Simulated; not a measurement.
## Geometry relaxation, with input and output: La6Pd3SeO11 (part 1 of 4)

La6Pd3SeO11 (defect cell, 21 atoms in the cell), computed with DFT PBEsol, scalar-relativistic, plane waves, PAW, no spin polarisation.

The structure derives from an entry of the Crystallography Open Database. It belongs to a series of runs on one base structure; here: Se_O, charge +0, atoms relaxed at the host's cell.

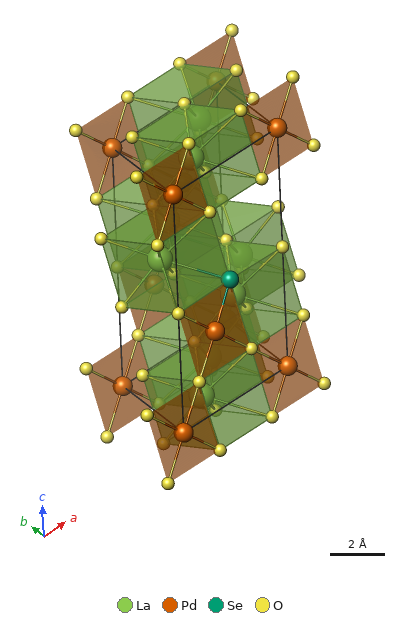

Figure 1. The starting structure (polyhedral view of the cell of the calculation, seen slightly off an axis; polyhedra are completed across the faces of the cell). An atom can appear more than once, as a periodic image.

Summary

- outcome: converged
- electrons treated: 202
- free energy: −69304.8645 eV
- Fermi energy: 12.490 eV
- gap on the k-point mesh: 0.23 eV
- final volume: 303.70 Å³
- largest force (length of the vector) at the end: 0.017 eV/Å
- hardware: 8 threads of Intel Xeon (Granite Rapids), 32 GiB of memory available, shared host
- wall time: 2.8 min (CPU time 21 min)
- peak memory: 2.5 GiB

Input file
```yaml
crystal:
  lattice:
    - [4.029663803, -4.029663803, 0.0]
    - [2.0148319015, -2.0148319015, 6.2343407291]
    - [-4.029663803, -8.059327606, 0.0]
  atoms:
    - { symbol: La, position: [0.3170988765, 0.6991355804, 0.6666666667] }
    - { symbol: La, position: [0.9837655431, 0.6991355804, 0.3333333333] }
    - { symbol: La, position: [0.6504322098, 0.6991355804, 1.0] }
    - { symbol: La, position: [0.0162344569, 0.3008644196, 0.6666666667] }
    - { symbol: La, position: [0.6829011235, 0.3008644196, 0.3333333333] }
    - { symbol: La, position: [0.3495677902, 0.3008644196, 1.0] }
    - { symbol: Pd, position: [0.3356261763, -0.0012764439, 0.3325267001] }
    - { symbol: Pd, position: [0.0, 0.0, 0.0] }
    - { symbol: Pd, position: [0.6468455669, -0.0086156787, 0.6753464631] }
    - { symbol: Se, position: [0.4936547998, -0.0032772665, 0.5055141475] }
    - { symbol: O, position: [0.1666666667, 0.0, 0.1666666667] }
    - { symbol: O, position: [0.8333333333, 0.0, 0.8333333333] }
    - { symbol: O, position: [0.0, 0.0, 0.5] }
    - { symbol: O, position: [0.6666666667, 0.0, 0.1666666667] }
    - { symbol: O, position: [0.3333333333, 0.0, 0.8333333333] }
    - { symbol: O, position: [0.25, 0.5, 0.5] }
    - { symbol: O, position: [0.9166666667, 0.5, 0.1666666667] }
    - { symbol: O, position: [0.5833333333, 0.5, 0.8333333333] }
    - { symbol: O, position: [0.75, 0.5, 0.5] }
    - { symbol: O, position: [0.4166666667, 0.5, 0.1666666667] }
    - { symbol: O, position: [0.0833333333, 0.5, 0.8333333333] }
basis:
  ecutwfc: 420
  xc_grid: 2
kpoints:
  mp_grid: { grid: [4, 4, 4], shift: [0.0, 0.0, 0.0] }
hamiltonian:
  xc: pbesol
scf:
  occupations: { method: gaussian, width: 0.05 }
output:
  forces: true
  stress: false
  eigenvalues: true
  write_density: true
  write_potential: true
  elf: true
  volumetric_format: npy
relax:
  adjacent_minimum: "off"
  f_tol: 0.03
  max_steps: 40
```

Launched with:
```bash
dft run input.yaml --threads 8 --pin off --max-ram 14336MiB --backend cpu --events-out ev --progress --plain --runs-dir out
```

The program's output
```
Engine: dft, x86_64-unknown-linux-gnu
Pseudopotentials: kind: paw
Pseudopotential: La, paw, valence charge 11, recommended cutoff 420 eV (normal), La.paw
Pseudopotential: Pd, paw, valence charge 18, recommended cutoff 420 eV (normal), Pd.paw
Pseudopotential: Se, paw, valence charge 16, recommended cutoff 420 eV (normal), Se.paw
Pseudopotential: O, paw, valence charge 6, recommended cutoff 420 eV (normal), O.paw
Functional definition: PBEsol
  exchange = pbesol_x
  correlation = pbesol_c
Crystal: 21 atoms, lattice volume = 303.703 Å³
Basis set: ecut = 420 eV, 5937 PW (Γ), exchange–correlation on 80×96×128 points (8 copies of the dense FFT grid, shifted against one another)
Bands: 122, of which v1, the nominal top of the filled ones, is band 101 counted from 1 (100 counted from 0)
Symmetry: 1 space group operations
Space group: P1 (ITA 1), of the structure as read, at distance tolerance 6.7e-5 Å
k-points: 36 of 64 (time reversal used)
Non-local potential: La, projectors of the file, l = 0: 3, l = 1: 2, l = 2: 2, l = 3: 3
Non-local potential: Pd, projectors of the file, l = 0: 2, l = 1: 2, l = 2: 2, l = 3: 1
Non-local potential: Se, projectors of the file, l = 0: 2, l = 1: 2, l = 2: 3, l = 3: 1
Non-local potential: O, projectors of the file, l = 0: 2, l = 1: 2, l = 2: 1
PAW form: soft (Blöchl's): semilocal exchange-correlation on the pseudo side does not see the compensation charge
PAW frozen core: La, regenerated for the run's functional, and the local potential with it (the file was generated under x = pbe(κ = 0.804, μ = 0.2195149727645171), c = pbe(β = 0.06672455060314922))
PAW frozen core: Pd, regenerated for the run's functional, and the local potential with it (the file was generated under x = pbe(κ = 0.804, μ = 0.2195149727645171), c = pbe(β = 0.06672455060314922))
PAW frozen core: Se, regenerated for the run's functional, and the local potential with it (the file was generated under x = pbe(κ = 0.804, μ = 0.2195149727645171), c = pbe(β = 0.06672455060314922))
PAW frozen core: O, regenerated for the run's functional, and the local potential with it (the file was generated under x = pbe(κ = 0.804, μ = 0.2195149727645171), c = pbe(β = 0.06672455060314922))
PAW one-centre angular grid: La, 590 points (default); XC on 64 Gauss nodes
PAW one-centre angular grid: Pd, 590 points (default); XC on 64 Gauss nodes
PAW one-centre angular grid: Se, 590 points (default); XC on 64 Gauss nodes
PAW one-centre angular grid: O, 110 points (default); XC on 64 Gauss nodes
Initial density: superposition of atomic densities (neutral atoms: chi_scale 0, normalization atom), corrected by the library's trained network
Initial wavefunctions: pseudopotential atomic-orbital guess
Functional: x = pbesol(κ = 0.804, μ = 0.12345679012345678), c = pbesol(β = 0.046)
SCF iter   1: F=—  HF=-69301.721584 eV  |F-HF|=—  |Δ(HF+E_count)|=         —  Δρ=1.73e-2  dr2=8.45e-1  ethr=1.77e-3  ⟨swp⟩=7.0  Hψ=17668  notcnv=0  defer=257
preconditioner: auto → Kerker (q_TF=auto, 2.549 Å⁻¹)  [metal: Δε(μ)=0.035 eV  Ē_g=11.386 eV  σ=0.050 eV  W_gap=0.37  n_scr=88 (ndim 8)  ℏωp=26.6 eV  f_vac=0.006  D(μ)=8.15/eV (n_scr^D=60)]
SCF iter   2: F=—  HF=-69301.535396 eV  |F-HF|=—  |Δ(HF+E_count)|=   1.86e-1  Δρ=4.17e-3  dr2=3.83e-2  ethr=4.18e-4  ⟨swp⟩=3.0  Hψ=8040  notcnv=0  defer=542
SCF iter   3: F=—  HF=-69301.530735 eV  |F-HF|=—  |Δ(HF+E_count)|=   4.66e-3  Δρ=2.06e-3  dr2=1.44e-2  ethr=1.90e-5  ⟨swp⟩=2.1  Hψ=7543  notcnv=0  defer=542
SCF iter   4: F=—  HF=-69301.529433 eV  |F-HF|=—  |Δ(HF+E_count)|=   1.30e-3  Δρ=1.15e-3  dr2=5.90e-3  ethr=7.14e-6  ⟨swp⟩=1.1  Hψ=4497  notcnv=0  defer=542
SCF iter   5: F=—  HF=-69301.528415 eV  |F-HF|=—  |Δ(HF+E_count)|=   1.02e-3  Δρ=2.95e-4  dr2=9.62e-4  ethr=2.92e-6  ⟨swp⟩=2.0  Hψ=7058  notcnv=0  defer=542
SCF iter   6: F=—  HF=-69301.528291 eV  |F-HF|=—  |Δ(HF+E_count)|=   1.24e-4  Δρ=1.01e-4  dr2=2.05e-4  ethr=4.76e-7  ⟨swp⟩=2.0  Hψ=7159  notcnv=0  defer=542
SCF iter   7: F=—  HF=-69301.528256 eV  |F-HF|=—  |Δ(HF+E_count)|=   3.47e-5  Δρ=6.04e-5  dr2=3.94e-5  ethr=1.01e-7  ⟨swp⟩=2.0  Hψ=7072  notcnv=0  defer=542
SCF iter   8: F=-69301.528243 eV  HF=-69301.528249 eV  |F-HF|=5.41e-6  |Δ(HF+E_count)|=   7.25e-6  Δρ=3.29e-5  dr2=7.12e-6  ethr=1.11e-8  ⟨swp⟩=25.1  Hψ=50186  notcnv=0
SCF 1 converged in 8 iterations: F = -69301.528243 eV  dr2 = 7.12e-6
  greatest PAW one-centre occupation: 1.000 electrons in one spin orbital (limit 2), on the Se atom at site 9 (counted from 0), in its partial waves of l = 2
relax step   1: F+E_penalty+E_count = -69301.52824325 eV  Δ(F+E_penalty+E_count) = +0.000e0 eV  max|allowed force component| = 9.860e0 eV/Å  Δτ_max = 0.0000 Å  (8 SCF iters, dr2 threshold 2.25e-5 eV, accepted)
Initial density: handed on by an earlier stage of this run
Initial wavefunctions: those handed on with the density
iter 1 solved again at ethr=4.16e-4 eV; its pass at ethr=3.10e-3 eV (dr2=8.41e-1 eV) is discarded
SCF iter   1: F=—  HF=-69304.087960 eV  |F-HF|=—  |Δ(HF+E_count)|=         —  Δρ=3.04e-2  dr2=8.52e-1  ethr=4.16e-4  ⟨swp⟩=1.0  Hψ=19594  notcnv=0  defer=524
preconditioner: auto → Kerker (q_TF=auto, 2.549 Å⁻¹)  [metal: Δε(μ)=0.042 eV  Ē_g=11.532 eV  σ=0.050 eV  W_gap=0.44  n_scr=88 (ndim 8)  ℏωp=26.6 eV  f_vac=0.002  D(μ)=5.06/eV (n_scr^D=26)]
SCF iter   2: F=—  HF=-69303.963615 eV  |F-HF|=—  |Δ(HF+E_count)|=   1.24e-1  Δρ=1.56e-2  dr2=2.43e-1  ethr=4.16e-4  ⟨swp⟩=2.0  Hψ=5212  notcnv=0  defer=524
SCF iter   3: F=—  HF=-69303.925029 eV  |F-HF|=—  |Δ(HF+E_count)|=   3.86e-2  Δρ=4.27e-3  dr2=6.87e-2  ethr=1.20e-4  ⟨swp⟩=2.2  Hψ=7603  notcnv=0  defer=536
SCF iter   4: F=—  HF=-69303.911863 eV  |F-HF|=—  |Δ(HF+E_count)|=   1.32e-2  Δρ=1.26e-3  dr2=1.10e-2  ethr=3.40e-5  ⟨swp⟩=2.1  Hψ=6622  notcnv=0  defer=539
SCF iter   5: F=—  HF=-69303.909898 eV  |F-HF|=—  |Δ(HF+E_count)|=   1.96e-3  Δρ=9.82e-4  dr2=4.36e-3  ethr=5.44e-6  ⟨swp⟩=2.0  Hψ=6814  notcnv=0  defer=539
SCF iter   6: F=—  HF=-69303.909091 eV  |F-HF|=—  |Δ(HF+E_count)|=   8.08e-4  Δρ=3.59e-4  dr2=9.34e-4  ethr=2.16e-6  ⟨swp⟩=2.1  Hψ=6727  notcnv=0  defer=534
SCF iter   7: F=—  HF=-69303.908923 eV  |F-HF|=—  |Δ(HF+E_count)|=   1.67e-4  Δρ=1.87e-4  dr2=1.74e-4  ethr=4.62e-7  ⟨swp⟩=2.0  Hψ=7127  notcnv=0  defer=534
SCF iter   8: F=—  HF=-69303.908901 eV  |F-HF|=—  |Δ(HF+E_count)|=   2.19e-5  Δρ=1.08e-4  dr2=6.04e-5  ethr=4.95e-8  ⟨swp⟩=21.7  Hψ=48832  notcnv=0
SCF iter   9: F=-69303.908885 eV  HF=-69303.908890 eV  |F-HF|=5.12e-6  |Δ(HF+E_count)|=   1.09e-5  Δρ=3.68e-5  dr2=8.11e-6  ethr=2.99e-8  ⟨swp⟩=13.2  Hψ=44186  notcnv=0
SCF 2 converged in 9 iterations: F = -69303.908885 eV  dr2 = 8.11e-6
relax step   2: F+E_penalty+E_count = -69303.90888525 eV  Δ(F+E_penalty+E_count) = -2.381e0 eV  max|allowed force component| = 1.361e0 eV/Å  Δτ_max = 0.1949 Å  (9 SCF iters, dr2 threshold 1.00e-4 eV, accepted)
SCF iter   1: F=—  HF=-69304.114004 eV  |F-HF|=—  |Δ(HF+E_count)|=         —  Δρ=1.21e-2  dr2=1.29e-1  ethr=8.45e-4  ⟨swp⟩=4.5  Hψ=9432  notcnv=0  defer=532
preconditioner: auto → Kerker (q_TF=auto, 2.549 Å⁻¹)  [metal: Δε(μ)=0.035 eV  Ē_g=11.528 eV  σ=0.050 eV  W_gap=0.38  n_scr=88 (ndim 8)  ℏωp=26.6 eV  f_vac=0.004  D(μ)=5.49/eV (n_scr^D=30)]
SCF iter   2: F=—  HF=-69304.099796 eV  |F-HF|=—  |Δ(HF+E_count)|=   1.42e-2  Δρ=6.17e-3  dr2=3.58e-2  ethr=6.40e-5  ⟨swp⟩=2.9  Hψ=8507  notcnv=0  defer=532
SCF iter   3: F=—  HF=-69304.095999 eV  |F-HF|=—  |Δ(HF+E_count)|=   3.80e-3  Δρ=1.68e-3  dr2=1.04e-2  ethr=1.77e-5  ⟨swp⟩=2.0  Hψ=6054  notcnv=0  defer=532
SCF iter   4: F=—  HF=-69304.094265 eV  |F-HF|=—  |Δ(HF+E_count)|=   1.73e-3  Δρ=4.90e-4  dr2=1.33e-3  ethr=5.14e-6  ⟨swp⟩=2.0  Hψ=5620  notcnv=0  defer=532
SCF iter   5: F=—  HF=-69304.094015 eV  |F-HF|=—  |Δ(HF+E_count)|=   2.51e-4  Δρ=2.63e-4  dr2=3.05e-4  ethr=6.57e-7  ⟨swp⟩=2.1  Hψ=6043  notcnv=0  defer=532
SCF iter   6: F=—  HF=-69304.093976 eV  |F-HF|=—  |Δ(HF+E_count)|=   3.88e-5  Δρ=1.62e-4  dr2=1.09e-4  ethr=1.51e-7  ⟨swp⟩=2.0  Hψ=6933  notcnv=0  defer=532
SCF iter   7: F=-69304.093951 eV  HF=-69304.093958 eV  |F-HF|=7.87e-6  |Δ(HF+E_count)|=   1.73e-5  Δρ=4.88e-5  dr2=1.28e-5  ethr=4.95e-8  ⟨swp⟩=22.4  Hψ=49195  notcnv=0
SCF 3 converged in 7 iterations: F = -69304.093951 eV  dr2 = 1.28e-5
  Residual-converged pass: ⟨swp⟩=1.0  Hψ=4536  notcnv=0  max |occ|·‖R‖ = 6.9e-9 eV (tolerance 1.0e-8 eV)  dr2=1.28e-5  dr2_onsite=6.47e-7  max |Δocc| = 5.5e-11
relax step   3: F+E_penalty+E_count = -69304.09395058 eV  Δ(F+E_penalty+E_count) = -1.851e-1 eV  max|allowed force component| = 6.194e-1 eV/Å  Δτ_max = 0.0609 Å  (7 SCF iters, dr2 threshold 1.00e-4 eV, accepted)
SCF iter   1: F=—  HF=-69304.406547 eV  |F-HF|=—  |Δ(HF+E_count)|=         —  Δρ=2.10e-2  dr2=4.13e-1  ethr=2.14e-3  ⟨swp⟩=4.2  Hψ=13019  notcnv=0  defer=526
preconditioner: auto → Kerker (q_TF=auto, 2.549 Å⁻¹)  [metal: Δε(μ)=0.003 eV  Ē_g=11.523 eV  σ=0.050 eV  W_gap=0.03  n_scr=88 (ndim 8)  ℏωp=26.6 eV  f_vac=0.005  D(μ)=7.81/eV (n_scr^D=44)]
SCF iter   2: F=—  HF=-69304.324045 eV  |F-HF|=—  |Δ(HF+E_count)|=   8.25e-2  Δρ=1.07e-2  dr2=1.20e-1  ethr=2.05e-4  ⟨swp⟩=2.8  Hψ=7977  notcnv=0  defer=541
SCF iter   3: F=—  HF=-69304.302304 eV  |F-HF|=—  |Δ(HF+E_count)|=   2.17e-2  Δρ=1.78e-3  dr2=1.27e-2  ethr=5.96e-5  ⟨swp⟩=2.0  Hψ=7594  notcnv=0  defer=541
SCF iter   4: F=—  HF=-69304.300842 eV  |F-HF|=—  |Δ(HF+E_count)|=   1.46e-3  Δρ=7.46e-4  dr2=3.86e-3  ethr=6.29e-6  ⟨swp⟩=2.0  Hψ=5159  notcnv=0  defer=541
SCF iter   5: F=—  HF=-69304.300235 eV  |F-HF|=—  |Δ(HF+E_count)|=   6.07e-4  Δρ=3.22e-4  dr2=9.16e-4  ethr=1.91e-6  ⟨swp⟩=2.0  Hψ=5287  notcnv=0  defer=541
SCF iter   6: F=—  HF=-69304.300112 eV  |F-HF|=—  |Δ(HF+E_count)|=   1.23e-4  Δρ=1.96e-4  dr2=1.78e-4  ethr=4.53e-7  ⟨swp⟩=2.0  Hψ=7327  notcnv=0  defer=541
SCF iter   7: F=—  HF=-69304.300083 eV  |F-HF|=—  |Δ(HF+E_count)|=   2.88e-5  Δρ=6.01e-5  dr2=2.60e-5  ethr=8.82e-8  ⟨swp⟩=2.0  Hψ=7383  notcnv=0  defer=541
SCF iter   8: F=-69304.300077 eV  HF=-69304.300082 eV  |F-HF|=4.92e-6  |Δ(HF+E_count)|=   1.44e-6  Δρ=3.08e-5  dr2=6.45e-6  ethr=1.19e-8  ⟨swp⟩=24.7  Hψ=52316  notcnv=0
SCF 4 converged in 8 iterations: F = -69304.300077 eV  dr2 = 6.45e-6
relax step   4: F+E_penalty+E_count = -69304.30007673 eV  Δ(F+E_penalty+E_count) = -2.061e-1 eV  max|allowed force component| = 1.026e0 eV/Å  Δτ_max = 0.1462 Å  (8 SCF iters, dr2 threshold 2.40e-5 eV, accepted)
SCF iter   1: F=—  HF=-69304.590745 eV  |F-HF|=—  |Δ(HF+E_count)|=         —  Δρ=2.00e-2  dr2=4.15e-1  ethr=1.79e-3  ⟨swp⟩=4.0  Hψ=12141  notcnv=0  defer=565
preconditioner: auto → Kerker (q_TF=auto, 2.549 Å⁻¹)  [metal: Δε(μ)=0.015 eV  Ē_g=11.498 eV  σ=0.050 eV  W_gap=0.17  n_scr=88 (ndim 8)  ℏωp=26.6 eV  f_vac=0.008  D(μ)=3.29/eV (n_scr^D=16)]
SCF iter   2: F=—  HF=-69304.495868 eV  |F-HF|=—  |Δ(HF+E_count)|=   9.49e-2  Δρ=9.97e-3  dr2=1.11e-1  ethr=2.06e-4  ⟨swp⟩=3.2  Hψ=8271  notcnv=0  defer=573
SCF iter   3: F=—  HF=-69304.472970 eV  |F-HF|=—  |Δ(HF+E_count)|=   2.29e-2  Δρ=1.62e-3  dr2=1.20e-2  ethr=5.52e-5  ⟨swp⟩=2.0  Hψ=7530  notcnv=0  defer=573
SCF iter   4: F=—  HF=-69304.471615 eV  |F-HF|=—  |Δ(HF+E_count)|=   1.36e-3  Δρ=6.23e-4  dr2=2.94e-3  ethr=5.96e-6  ⟨swp⟩=2.0  Hψ=4860  notcnv=0  defer=573
SCF iter   5: F=—  HF=-69304.471176 eV  |F-HF|=—  |Δ(HF+E_count)|=   4.39e-4  Δρ=2.96e-4  dr2=8.32e-4  ethr=1.46e-6  ⟨swp⟩=2.0  Hψ=7109  notcnv=0  defer=573
SCF iter   6: F=—  HF=-69304.471061 eV  |F-HF|=—  |Δ(HF+E_count)|=   1.16e-4  Δρ=1.94e-4  dr2=1.24e-4  ethr=4.12e-7  ⟨swp⟩=2.0  Hψ=7543  notcnv=0  defer=573
SCF iter   7: F=-69304.471031 eV  HF=-69304.471039 eV  |F-HF|=7.87e-6  |Δ(HF+E_count)|=   2.16e-5  Δρ=5.51e-5  dr2=1.75e-5  ethr=4.95e-8  ⟨swp⟩=22.4  Hψ=49368  notcnv=0
SCF 5 converged in 7 iterations: F = -69304.471031 eV  dr2 = 1.75e-5
relax step   5: F+E_penalty+E_count = -69304.47103105 eV  Δ(F+E_penalty+E_count) = -1.710e-1 eV  max|allowed force component| = 1.035e0 eV/Å  Δτ_max = 0.1254 Å  (7 SCF iters, dr2 threshold 1.00e-4 eV, accepted)
SCF iter   1: F=—  HF=-69304.882900 eV  |F-HF|=—  |Δ(HF+E_count)|=         —  Δρ=2.31e-2  dr2=5.04e-1  ethr=2.96e-3  ⟨swp⟩=4.2  Hψ=10912  notcnv=0  defer=395
preconditioner: auto → Resta (q_TF=auto, 2.549 Å⁻¹)  ε∞=6.3  [insulator: Δε(μ)=0.083 eV  Ē_g=11.516 eV  σ=0.050 eV  W_gap=0.76  n_scr=88 (ndim 8)  ℏωp=26.6 eV  f_vac=0.009  D(μ)=0.63/eV (n_scr^D=0)  ε∞_Penn≈6.3]
SCF iter   2: F=—  HF=-69304.803058 eV  |F-HF|=—  |Δ(HF+E_count)|=   7.98e-2  Δρ=1.13e-2  dr2=1.05e-1  ethr=2.50e-4  ⟨swp⟩=3.2  Hψ=7533  notcnv=0  defer=570
SCF iter   3: F=—  HF=-69304.792791 eV  |F-HF|=—  |Δ(HF+E_count)|=   1.03e-2  Δρ=1.69e-3  dr2=6.00e-3  ethr=5.21e-5  ⟨swp⟩=2.0  Hψ=7464  notcnv=0  defer=570
SCF iter   4: F=—  HF=-69304.792516 eV  |F-HF|=—  |Δ(HF+E_count)|=   2.75e-4  Δρ=4.21e-4  dr2=5.50e-4  ethr=2.97e-6  ⟨swp⟩=2.0  Hψ=5855  notcnv=0  defer=570
SCF iter   5: F=—  HF=-69304.792481 eV  |F-HF|=—  |Δ(HF+E_count)|=   3.52e-5  Δρ=1.80e-4  dr2=1.07e-4  ethr=2.72e-7  ⟨swp⟩=2.0  Hψ=7533  notcnv=0  defer=570
SCF iter   6: F=—  HF=-69304.792480 eV  |F-HF|=—  |Δ(HF+E_count)|=   6.02e-7  Δρ=1.01e-4  dr2=2.79e-5  ethr=4.95e-8  ⟨swp⟩=22.6  Hψ=48615  notcnv=0
SCF iter   7: F=-69304.792477 eV  HF=-69304.792477 eV  |F-HF|=1.35e-7  |Δ(HF+E_count)|=   3.33e-6  Δρ=2.00e-5  dr2=1.23e-6  ethr=1.38e-8  ⟨swp⟩=13.3  Hψ=41391  notcnv=0
SCF 6 converged in 7 iterations: F = -69304.792477 eV  dr2 = 1.23e-6
relax step   6: F+E_penalty+E_count = -69304.79247671 eV  Δ(F+E_penalty+E_count) = -3.214e-1 eV  max|allowed force component| = 4.222e-1 eV/Å  Δτ_max = 0.2000 Å  (7 SCF iters, dr2 threshold 1.00e-4 eV, accepted)
SCF iter   1: F=—  HF=-69304.845606 eV  |F-HF|=—  |Δ(HF+E_count)|=         —  Δρ=2.18e-2  dr2=4.35e-1  ethr=1.91e-3  ⟨swp⟩=3.6  Hψ=10092  notcnv=0  defer=553
preconditioner: auto → Resta (q_TF=auto, 2.549 Å⁻¹)  ε∞=6.3  [insulator: Δε(μ)=0.279 eV  Ē_g=11.524 eV  σ=0.050 eV  W_gap=1.00  n_scr=88 (ndim 8)  ℏωp=26.6 eV  f_vac=0.010  D(μ)=0.00/eV (n_scr^D=0)  ε∞_Penn≈6.3]
SCF iter   2: F=—  HF=-69304.775599 eV  |F-HF|=—  |Δ(HF+E_count)|=   7.00e-2  Δρ=1.04e-2  dr2=8.11e-2  ethr=2.15e-4  ⟨swp⟩=2.3  Hψ=7007  notcnv=0  defer=568
SCF iter   3: F=—  HF=-69304.767571 eV  |F-HF|=—  |Δ(HF+E_count)|=   8.03e-3  Δρ=1.74e-3  dr2=4.55e-3  ethr=4.02e-5  ⟨swp⟩=2.0  Hψ=7468  notcnv=0  defer=568
SCF iter   4: F=—  HF=-69304.767445 eV  |F-HF|=—  |Δ(HF+E_count)|=   1.26e-4  Δρ=3.43e-4  dr2=3.82e-4  ethr=2.25e-6  ⟨swp⟩=2.0  Hψ=5570  notcnv=0  defer=568
SCF iter   5: F=—  HF=-69304.767418 eV  |F-HF|=—  |Δ(HF+E_count)|=   2.72e-5  Δρ=1.68e-4  dr2=9.59e-5  ethr=1.89e-7  ⟨swp⟩=2.0  Hψ=7483  notcnv=0  defer=568
SCF iter   6: F=-69304.767402 eV  HF=-69304.767410 eV  |F-HF|=7.89e-6  |Δ(HF+E_count)|=   7.36e-6  Δρ=7.23e-5  dr2=1.61e-5  ethr=1.47e-8  ⟨swp⟩=23.2  Hψ=52830  notcnv=0
SCF 7 converged in 6 iterations: F = -69304.767402 eV  dr2 = 1.61e-5
relax step   7: F+E_penalty+E_count = -69304.76740226 eV  Δ(F+E_penalty+E_count) = +2.507e-2 eV  max|allowed force component| = 8.277e-1 eV/Å  Δτ_max = 0.1921 Å  (6 SCF iters, dr2 threshold 2.96e-5 eV, rejected (line search))
```
